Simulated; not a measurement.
# The band structure of WS₂

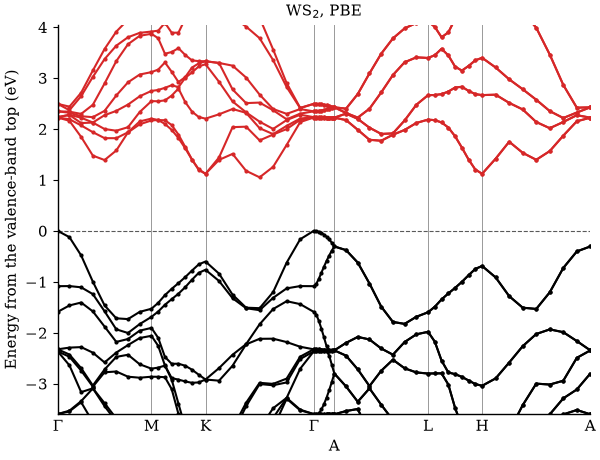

Tungstenite (WS₂), hexagonal, space group P6₃/mmc (No. 194), a = 3.180 Å and c = 12.500 Å. The bands below were computed with PBE (a plane-wave cutoff of 420 eV and 12 × 12 × 4 k-points). Dots are the computed points. Zero is the top of the valence band.

Along this path the valence-band top lies at Γ and the conduction-band bottom between Γ and K (about 50 % of the way from Γ). That makes an indirect gap of 1.05 eV. Vertical transitions start at 1.72 eV, at K. Gaps from PBE tend to fall short of measured ones, often by a third or more. No spin–orbit coupling is included, which for W changes the bands noticeably.

| point | highest filled (eV) | lowest empty (eV) | difference (eV) |
| --- | --- | --- | --- |
| Γ | 0.00 | 2.23 | 2.23 |
| M | −1.53 | 2.17 | 3.70 |
| K | −0.60 | 1.12 | 1.72 |
| A | −0.31 | 2.22 | 2.53 |
| L | −1.60 | 2.18 | 3.78 |
| H | −0.69 | 1.12 | 1.81 |

Measured cost: 3 s on 4 threads of AMD EPYC 9R45 (Zen 5), shared host (SCF, dense-mesh levels and bands, from a saved state, PBE, WS2, 6 atoms, k-mesh 12×12×4, cutoff 420 eV, dense mesh 18×18×4). The earlier runs whose files it reads are not counted.
